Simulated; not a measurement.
# Relaxation around Mn on the Al site in Al₂O₃

Mn on the Al site in Al₂O₃, a crystal with space group R3̄c: charge state −1, in a supercell of 80 atoms whose total spin moment was set to 5 μB. The atoms were relaxed with PBEsol.

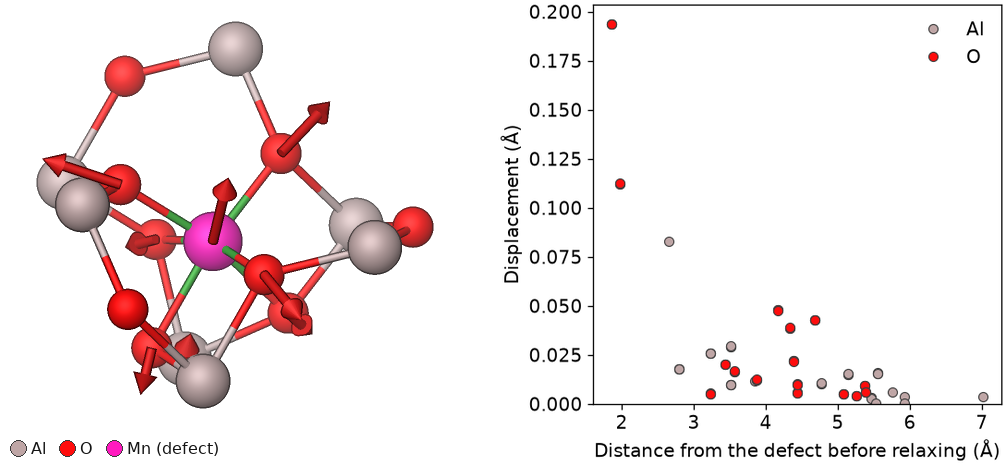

Left: the surroundings of the defect before relaxing, with arrows 7 times as long as the displacements. Right: how far each other atom moves.

The nearest neighbours of the Mn atom are six O. Their distance from it grows from 1.92 to 2.10 Å on average. Mn itself leaves the site's centre by 0.21 Å. The largest displacement of another atom is 0.19 Å; beyond 4.8 Å, half the shortest distance between a defect and its periodic image, no atom moves by more than 0.02 Å.

Cost of the run (relaxation of atoms, PBEsol, spin-polarised, MnAl31O48, 80 atoms, charge -1, k-mesh 1×1×1, cutoff 420 eV): 1.8 min of wall time on 4 threads of Arm Neoverse V1, shared host.
